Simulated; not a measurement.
## Preparing In2Si2O7 (C2/m) as a host crystal

Aim: the runs on the perfect crystal In2Si2O7 (C2/m) that a defect calculation needs first.

Method: plane-wave PAW DFT, PBEsol; relaxation of the defect-free supercell in its symmetry, in the first sound run; inputs show where later runs differ.

## 1. Starting point

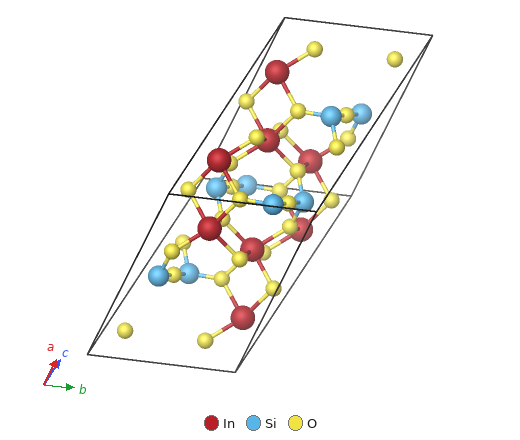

The cell as given, from a free direction (indium red, silicon blue, oxygen yellow). Bonds to atoms that aren't drawn are left out.

The cell holds 44 atoms: 8 In, 8 Si and 28 O. Cell: a = 9.855 Å, b = 7.251 Å, c = 10.900 Å, α = 62.0°, β = 50.8°, γ = 77.5°.

## 2. Defect free supercell relaxed in its symmetry

This cell, the one that will hold the defects, is built from the relaxed host. Its coarser k-points can move the atoms a little, so it is relaxed from the symmetric sites, as the reference for the test of stability.

File pristine.symmetric/input.yaml:

```yaml
crystal:
  lattice:
    - [-1.0404727708, 8.6492347704, 4.608446634]
    - [5.5926357278, 0.0, 4.6144771005]
    - [6.6331084986, 8.6492347704, 0.0060304665]
  atoms:
    - { symbol: In, position: [0.3462063595, 0.6537936405, 0.3462063595] }
    - { symbol: In, position: [0.3462063595, 0.6537936405, 0.8462063595] }
    - { symbol: In, position: [0.8462063595, 0.1537936405, 0.3462063595] }
    - { symbol: In, position: [0.8462063595, 0.1537936405, 0.8462063595] }
    - { symbol: In, position: [0.1537936405, 0.8462063595, 0.1537936405] }
    - { symbol: In, position: [0.1537936405, 0.8462063595, 0.6537936405] }
    - { symbol: In, position: [0.6537936405, 0.3462063595, 0.1537936405] }
    - { symbol: In, position: [0.6537936405, 0.3462063595, 0.6537936405] }
    - { symbol: Si, position: [0.0940406808, 0.3157150207, 0.4059593192] }
    - { symbol: Si, position: [0.0940406808, 0.3157150207, 0.9059593192] }
    - { symbol: Si, position: [0.5940406808, 0.8157150207, 0.4059593192] }
    - { symbol: Si, position: [0.5940406808, 0.8157150207, 0.9059593192] }
    - { symbol: Si, position: [0.4059593192, 0.1842849793, 0.0940406808] }
    - { symbol: Si, position: [0.4059593192, 0.1842849793, 0.5940406808] }
    - { symbol: Si, position: [0.9059593192, 0.6842849793, 0.0940406808] }
    - { symbol: Si, position: [0.9059593192, 0.6842849793, 0.5940406808] }
    - { symbol: O, position: [0.4301460336, 0.3512467389, 0.4130683064] }
    - { symbol: O, position: [0.4301460336, 0.3512467389, 0.9130683064] }
    - { symbol: O, position: [0.9301460336, 0.8512467389, 0.4130683064] }
    - { symbol: O, position: [0.9301460336, 0.8512467389, 0.9130683064] }
    - { symbol: O, position: [0.4130683064, 0.805538921, 0.4301460336] }
    - { symbol: O, position: [0.4130683064, 0.805538921, 0.9301460336] }
    - { symbol: O, position: [0.9130683064, 0.305538921, 0.4301460336] }
    - { symbol: O, position: [0.9130683064, 0.305538921, 0.9301460336] }
    - { symbol: O, position: [0.0698539664, 0.1487532611, 0.0869316936] }
    - { symbol: O, position: [0.0698539664, 0.1487532611, 0.5869316936] }
    - { symbol: O, position: [0.5698539664, 0.6487532611, 0.0869316936] }
    - { symbol: O, position: [0.5698539664, 0.6487532611, 0.5869316936] }
    - { symbol: O, position: [0.0869316936, 0.694461079, 0.0698539664] }
    - { symbol: O, position: [0.0869316936, 0.694461079, 0.5698539664] }
    - { symbol: O, position: [0.5869316936, 0.194461079, 0.0698539664] }
    - { symbol: O, position: [0.5869316936, 0.194461079, 0.5698539664] }
    - { symbol: O, position: [0.25, 0.25, 0.25] }
    - { symbol: O, position: [0.25, 0.25, 0.75] }
    - { symbol: O, position: [0.75, 0.75, 0.25] }
    - { symbol: O, position: [0.75, 0.75, 0.75] }
    - { symbol: O, position: [0.3373103511, 0.9451812357, 0.1626896489] }
    - { symbol: O, position: [0.3373103511, 0.9451812357, 0.6626896489] }
    - { symbol: O, position: [0.8373103511, 0.4451812357, 0.1626896489] }
    - { symbol: O, position: [0.8373103511, 0.4451812357, 0.6626896489] }
    - { symbol: O, position: [0.1626896489, 0.5548187643, 0.3373103511] }
    - { symbol: O, position: [0.1626896489, 0.5548187643, 0.8373103511] }
    - { symbol: O, position: [0.6626896489, 0.0548187643, 0.3373103511] }
    - { symbol: O, position: [0.6626896489, 0.0548187643, 0.8373103511] }
basis:
  ecutwfc: 420
  xc_grid: 2
hamiltonian:
  xc: pbesol
kpoints:
  mp_grid: { grid: [1, 1, 1] }
scf:
  occupations: { method: fermi_dirac, width: 0.01 }
  max_iter: 100
  lower_state_search: "off"
output:
  forces: true
relax:
  f_tol: 0.015
  max_steps: 60
  escape_saddle: false
checkpoint:
  write: "../pristine.symmetric.run"
  compress: false
  write_wavefunctions: false
  write_every: 100000
```

Launch:

```sh
$ dft run input.yaml --threads 4 --pin off --max-ram 9420MiB --backend cpu --events-out ev --progress --plain --runs-dir out
```

Numbers of over 12 decimals in the logs are rounded to 6 here.

Output:

```text
[... repeated set-up lines and file paths are left out, and long positions are rounded to six places ...]
Engine: dft, aarch64-unknown-linux-gnu
Pseudopotentials: kind: paw
Pseudopotential: In, paw, valence charge 13, recommended cutoff 420 eV (normal), In.paw
Pseudopotential: Si, paw, valence charge 4, recommended cutoff 420 eV (normal), Si.paw
Pseudopotential: O, paw, valence charge 6, recommended cutoff 420 eV (normal), O.paw
Functional definition: PBEsol
  exchange = pbesol_x
  correlation = pbesol_c
Crystal: 44 atoms, lattice volume = 528.894 Å³
Basis set: ecut = 420 eV, 10349 PW (Γ), exchange–correlation on 144×100×150 points (8 copies of the dense FFT grid, shifted against one another)
Bands: 196, of which v1, the nominal top of the filled ones, is band 152 counted from 1 (151 counted from 0)
Symmetry: 16 space group operations
Space group: C2/m (ITA 12), of the structure as read, at distance tolerance 8.1e-5 Å
k-points: 1
Non-local potential: In, projectors of the file, l = 0: 2, l = 1: 2, l = 2: 2, l = 3: 2
Non-local potential: Si, projectors of the file, l = 0: 2, l = 1: 2, l = 2: 2
Non-local potential: O, projectors of the file, l = 0: 2, l = 1: 2, l = 2: 1
PAW form: soft (Blöchl's): semilocal exchange-correlation on the pseudo side does not see the compensation charge
PAW frozen core: In, regenerated for the run's functional, and the local potential with it (the file was generated under x = pbe(κ = 0.804, μ = 0.219515), c = pbe(β = 0.066725))
PAW frozen core: Si, regenerated for the run's functional, and the local potential with it (the file was generated under x = pbe(κ = 0.804, μ = 0.219515), c = pbe(β = 0.066725))
PAW frozen core: O, regenerated for the run's functional, and the local potential with it (the file was generated under x = pbe(κ = 0.804, μ = 0.219515), c = pbe(β = 0.066725))
PAW one-centre angular grid: In, 590 points (default); XC on 64 Gauss nodes
PAW one-centre angular grid: Si, 110 points (default); XC on 64 Gauss nodes
PAW one-centre angular grid: O, 110 points (default); XC on 64 Gauss nodes
Initial density: superposition of atomic densities (neutral atoms: chi_scale 0, normalization atom), corrected by the library's trained network
Initial wavefunctions: pseudopotential atomic-orbital guess
Functional: x = pbesol(κ = 0.804, μ = 0.123457), c = pbesol(β = 0.046)
SCF iter   1: F=—  HF=-64908.952821 eV  |F-HF|=—  |Δ(HF+E_count)|=         —  Δρ=1.41e-2  dr2=7.89e-1  ethr=1.77e-3  ⟨swp⟩=6.0  Hψ=860  notcnv=0  defer=9
preconditioner: auto → Resta (q_TF=auto, 2.488 Å⁻¹)  ε∞=3.9  [insulator: Δε(μ)=2.731 eV  Ē_g=16.620 eV  σ=0.010 eV  W_gap=1.00  n_scr=138 (ndim 8)  ℏωp=28.2 eV  f_vac=0.055  D(μ)=0.00/eV (n_scr^D=0)  ε∞_Penn≈3.9]
SCF iter   2: F=—  HF=-64908.725237 eV  |F-HF|=—  |Δ(HF+E_count)|=   2.28e-1  Δρ=2.14e-3  dr2=1.26e-2  ethr=2.59e-4  ⟨swp⟩=2.0  Hψ=317  notcnv=0  defer=36
SCF iter   3: F=—  HF=-64908.724087 eV  |F-HF|=—  |Δ(HF+E_count)|=   1.15e-3  Δρ=9.80e-4  dr2=3.21e-3  ethr=4.16e-6  ⟨swp⟩=2.0  Hψ=292  notcnv=0  defer=36
SCF iter   4: F=—  HF=-64908.724244 eV  |F-HF|=—  |Δ(HF+E_count)|=   1.56e-4  Δρ=2.48e-4  dr2=2.85e-4  ethr=1.05e-6  ⟨swp⟩=3.0  Hψ=316  notcnv=0  defer=36
SCF iter   5: F=—  HF=-64908.724288 eV  |F-HF|=—  |Δ(HF+E_count)|=   4.42e-5  Δρ=1.13e-4  dr2=4.50e-5  ethr=9.37e-8  ⟨swp⟩=2.0  Hψ=312  notcnv=0  defer=36
SCF iter   6: F=-64908.724297 eV  HF=-64908.724293 eV  |F-HF|=4.05e-6  |Δ(HF+E_count)|=   4.93e-6  Δρ=2.96e-5  dr2=3.51e-6  ethr=1.85e-9  ⟨swp⟩=3.0  Hψ=719  notcnv=0
SCF 1 converged in 6 iterations: F = -64908.724297 eV  dr2 = 3.51e-6
  greatest PAW one-centre occupation: 0.991 electrons in one spin orbital (limit 2), on the In atom at site 7 (counted from 0), in its partial waves of l = 2
relax step   1: F+E_penalty+E_count = -64908.72429675 eV  Δ(F+E_penalty+E_count) = +0.000e0 eV  max|allowed force component| = 1.045e-1 eV/Å  Δτ_max = 0.0000 Å  (6 SCF iters, dr2 threshold 5.63e-6 eV, accepted)
[... the SCF cycles and remarks between the steps are left out from here to the last step ...]
relax step   2: F+E_penalty+E_count = -64908.72844577 eV  Δ(F+E_penalty+E_count) = -4.149e-3 eV  max|allowed force component| = 3.536e-2 eV/Å  Δτ_max = 0.0104 Å  (5 SCF iters, dr2 threshold 6.83e-7 eV, accepted)
SCF iter   1: F=—  HF=-64908.729119 eV  |F-HF|=—  |Δ(HF+E_count)|=         —  Δρ=2.88e-4  dr2=2.67e-4  ethr=4.08e-7  ⟨swp⟩=2.0  Hψ=394  notcnv=0  defer=36
SCF iter   2: F=—  HF=-64908.729057 eV  |F-HF|=—  |Δ(HF+E_count)|=   6.18e-5  Δρ=1.34e-4  dr2=5.44e-5  ethr=8.78e-8  ⟨swp⟩=2.0  Hψ=266  notcnv=0  defer=36
SCF iter   3: F=—  HF=-64908.729172 eV  |F-HF|=—  |Δ(HF+E_count)|=   1.15e-4  Δρ=3.32e-5  dr2=4.65e-6  ethr=1.79e-8  ⟨swp⟩=2.0  Hψ=282  notcnv=0  defer=36
SCF iter   4: F=—  HF=-64908.729172 eV  |F-HF|=—  |Δ(HF+E_count)|=   6.51e-7  Δρ=1.46e-5  dr2=8.37e-7  ethr=1.53e-9  ⟨swp⟩=2.0  Hψ=303  notcnv=0  defer=36
SCF iter   5: F=-64908.729172 eV  HF=-64908.729172 eV  |F-HF|=5.55e-9  |Δ(HF+E_count)|=   9.95e-8  Δρ=3.43e-6  dr2=6.31e-8  ethr=3.29e-11  ⟨swp⟩=3.0  Hψ=659  notcnv=0
SCF 3 converged in 5 iterations: F = -64908.729172 eV  dr2 = 6.31e-8
relax step   3: F+E_penalty+E_count = -64908.72917161 eV  Δ(F+E_penalty+E_count) = -7.258e-4 eV  max|allowed force component| = 1.024e-2 eV/Å  Δτ_max = 0.0014 Å  (5 SCF iters, accepted)
SCF converged after 5 iterations
Free energy (F): -64908.729172 eV
Harris-Foulkes:  -64908.729172 eV  (|F-HF|=5.55e-9)
Internal energy: -64908.729172 eV  (E = F + TS)
E sigma→0 (E₀):  -64908.729172 eV
Fermi energy:    7.704701 eV
--- Per-component energies (eV) ---
  E_band       = -500.715526
  E_kinetic    = 7274.037211
  E_local      = -20401.015644  (includes V_loc(G=0)·N_el)
  E_nonlocal   = 4533.470899
  E_hartree    = 7713.908771
  E_xc         = -4180.013570
  E_vxc        = -3789.069595  (∫ρ·V_xc dr)
  E_paw        = -41003.088551  (= ΣΔE_a)
  E_vpaw       = -3546.030077  (= ΣTr[D̂ρ^β])
  E_aug_tail   = 0.070243  (compensation charges beyond the density's cutoff)
  E_ewald      = -18849.226296
  E_core_change = 3.127767  (= ΣΔE_core)
  E_smearing   = -0.000000  (= −TS)
  E_closure    = -0.000000  (closes the sum)
  Σ components = -64908.729172   (vs F -64908.729172, Δ=0.00e0)
--- Forces (eV/Å), atoms counted from 1 ---
  atom   1  In     0.00000000     0.00618508     0.00000000
  atom   2  In     0.00000000     0.00618508     0.00000000
  atom   3  In     0.00000000     0.00618508     0.00000000
  atom   4  In     0.00000000     0.00618508     0.00000000
  atom   5  In    -0.00000000    -0.00618508    -0.00000000
  atom   6  In    -0.00000000    -0.00618508    -0.00000000
  atom   7  In    -0.00000000    -0.00618508    -0.00000000
  atom   8  In    -0.00000000    -0.00618508    -0.00000000
  atom   9  Si     0.01024152    -0.00000000     0.00557220
  atom  10  Si     0.01024152    -0.00000000     0.00557220
  atom  11  Si     0.01024152    -0.00000000     0.00557220
  atom  12  Si     0.01024152    -0.00000000     0.00557220
  atom  13  Si    -0.01024152     0.00000000    -0.00557220
  atom  14  Si    -0.01024152     0.00000000    -0.00557220
  atom  15  Si    -0.01024152     0.00000000    -0.00557220
  atom  16  Si    -0.01024152     0.00000000    -0.00557220
  atom  17  O      0.00782820     0.00395064    -0.00165366
  atom  18  O      0.00782820     0.00395064    -0.00165366
  atom  19  O      0.00782820     0.00395064    -0.00165366
  atom  20  O      0.00782820     0.00395064    -0.00165366
  atom  21  O     -0.00782820     0.00395064     0.00165366
  atom  22  O     -0.00782820     0.00395064     0.00165366
  atom  23  O     -0.00782820     0.00395064     0.00165366
  atom  24  O     -0.00782820     0.00395064     0.00165366
  atom  25  O     -0.00782820    -0.00395064     0.00165366
  atom  26  O     -0.00782820    -0.00395064     0.00165366
  atom  27  O     -0.00782820    -0.00395064     0.00165366
  atom  28  O     -0.00782820    -0.00395064     0.00165366
  atom  29  O      0.00782820    -0.00395064    -0.00165366
  atom  30  O      0.00782820    -0.00395064    -0.00165366
  atom  31  O      0.00782820    -0.00395064    -0.00165366
  atom  32  O      0.00782820    -0.00395064    -0.00165366
  atom  33  O     -0.00000000     0.00000000    -0.00000000
  atom  34  O     -0.00000000     0.00000000    -0.00000000
  atom  35  O      0.00000000    -0.00000000     0.00000000
  atom  36  O      0.00000000    -0.00000000     0.00000000
  atom  37  O      0.00109902    -0.00000000     0.00211240
  atom  38  O      0.00109902    -0.00000000     0.00211240
  atom  39  O      0.00109902    -0.00000000     0.00211240
  atom  40  O      0.00109902    -0.00000000     0.00211240
  atom  41  O     -0.00109902     0.00000000    -0.00211240
  atom  42  O     -0.00109902     0.00000000    -0.00211240
  atom  43  O     -0.00109902     0.00000000    -0.00211240
  atom  44  O     -0.00109902     0.00000000    -0.00211240
  max |Σ_I F_I| component: 8.67e-18 eV/Å
--- Relaxed structure (3 steps of the walk, 3 accepted, 0 SCFs on fresh bases) ---
  F+E_penalty+E_count = -64908.72917161 eV   max|allowed force component| = 1.024e-2 eV/Å
  atoms:
    - { symbol: In, position: [0.346076, 0.653924, 0.346076] }
    - { symbol: In, position: [0.346076, 0.653924, 0.846076] }
    - { symbol: In, position: [0.846076, 0.153924, 0.346076] }
    - { symbol: In, position: [0.846076, 0.153924, 0.846076] }
    - { symbol: In, position: [0.153924, 0.846076, 0.153924] }
    - { symbol: In, position: [0.153924, 0.846076, 0.653924] }
    - { symbol: In, position: [0.653924, 0.346076, 0.153924] }
    - { symbol: In, position: [0.653924, 0.346076, 0.653924] }
    - { symbol: Si, position: [0.093839, 0.315298, 0.406161] }
    - { symbol: Si, position: [0.093839, 0.315298, 0.906161] }
    - { symbol: Si, position: [0.593839, 0.815298, 0.406161] }
    - { symbol: Si, position: [0.593839, 0.815298, 0.906161] }
    - { symbol: Si, position: [0.406161, 0.184702, 0.093839] }
    - { symbol: Si, position: [0.406161, 0.184702, 0.593839] }
    - { symbol: Si, position: [0.906161, 0.684702, 0.093839] }
    - { symbol: Si, position: [0.906161, 0.684702, 0.593839] }
    - { symbol: O, position: [0.430282, 0.351873, 0.413122] }
    - { symbol: O, position: [0.430282, 0.351873, 0.913122] }
    - { symbol: O, position: [0.930282, 0.851873, 0.413122] }
    - { symbol: O, position: [0.930282, 0.851873, 0.913122] }
    - { symbol: O, position: [0.413122, 0.804724, 0.430282] }
    - { symbol: O, position: [0.413122, 0.804724, 0.930282] }
    - { symbol: O, position: [0.913122, 0.304724, 0.430282] }
    - { symbol: O, position: [0.913122, 0.304724, 0.930282] }
    - { symbol: O, position: [0.069718, 0.148127, 0.086878] }
    - { symbol: O, position: [0.069718, 0.148127, 0.586878] }
    - { symbol: O, position: [0.569718, 0.648127, 0.086878] }
    - { symbol: O, position: [0.569718, 0.648127, 0.586878] }
    - { symbol: O, position: [0.086878, 0.695276, 0.069718] }
    - { symbol: O, position: [0.086878, 0.695276, 0.569718] }
    - { symbol: O, position: [0.586878, 0.195276, 0.069718] }
    - { symbol: O, position: [0.586878, 0.195276, 0.569718] }
    - { symbol: O, position: [0.250000, 0.250000, 0.25] }
    - { symbol: O, position: [0.250000, 0.250000, 0.75] }
    - { symbol: O, position: [0.750000, 0.750000, 0.250000] }
    - { symbol: O, position: [0.750000, 0.750000, 0.750000] }
    - { symbol: O, position: [0.338522, 0.945681, 0.161478] }
    - { symbol: O, position: [0.338522, 0.945681, 0.661478] }
    - { symbol: O, position: [0.838522, 0.445681, 0.161478] }
    - { symbol: O, position: [0.838522, 0.445681, 0.661478] }
    - { symbol: O, position: [0.161478, 0.554319, 0.338522] }
    - { symbol: O, position: [0.161478, 0.554319, 0.838522] }
    - { symbol: O, position: [0.661478, 0.054319, 0.338522] }
    - { symbol: O, position: [0.661478, 0.054319, 0.838522] }
```

Run time: 5.8 s. Hardware: 4 threads of Arm Neoverse V1, shared host; peak memory 0.69 GiB.

Step by step:

```
step  energy less that of the first step (eV)  largest force component (eV/Å)
   1                                   0.0000                          0.1045
   2                                  -0.0041                          0.0354
   3                                  -0.0049                          0.0102
```

The run keeps the 16 symmetry operations that it works with, so distortions that break them were not tested.

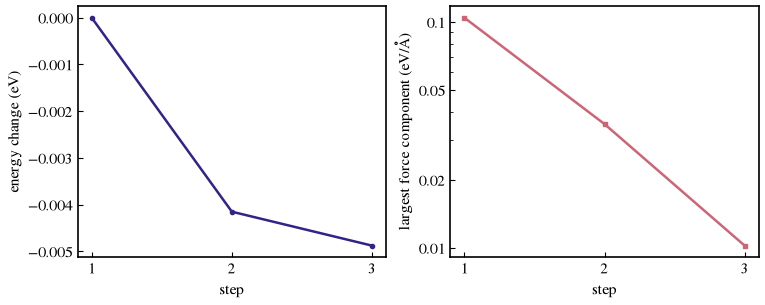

Energy and largest force along the relaxation.

The atoms that moved most (Å):

```
atom      dx     dy      dz  length
 O42   0.007  0.000  -0.008   0.010
 O44   0.007  0.000  -0.008   0.010
 O43   0.007  0.000  -0.008   0.010
 O41   0.007  0.000  -0.008   0.010
 O38  -0.007  0.000   0.008   0.010
 O37  -0.007  0.000   0.008   0.010
 O39  -0.007  0.000   0.008   0.010
 O40  -0.007  0.000   0.008   0.010
```

First to last step the energy falls by 0.005 eV; the largest move, 0.010 Å, is that of O42 and 7 other atoms alike.

(Continued in part 2 of 2.)

[Logs are printed without paths, hosts, clocks, repeated set-up lines and the standing remarks that a program may print on its own settings, such as how far it seeks lower states.]

[Hosts, paths, dates, database ids (printed as entryN), source tags and the programs' standing remarks are cut or masked in the printed files.]

[Runs of the host that timed out are not shown.]

[For some hosts the program warned that the k-mesh of the response run may be too coarse for force constants and the static dielectric constant; such warnings are not always shown.]
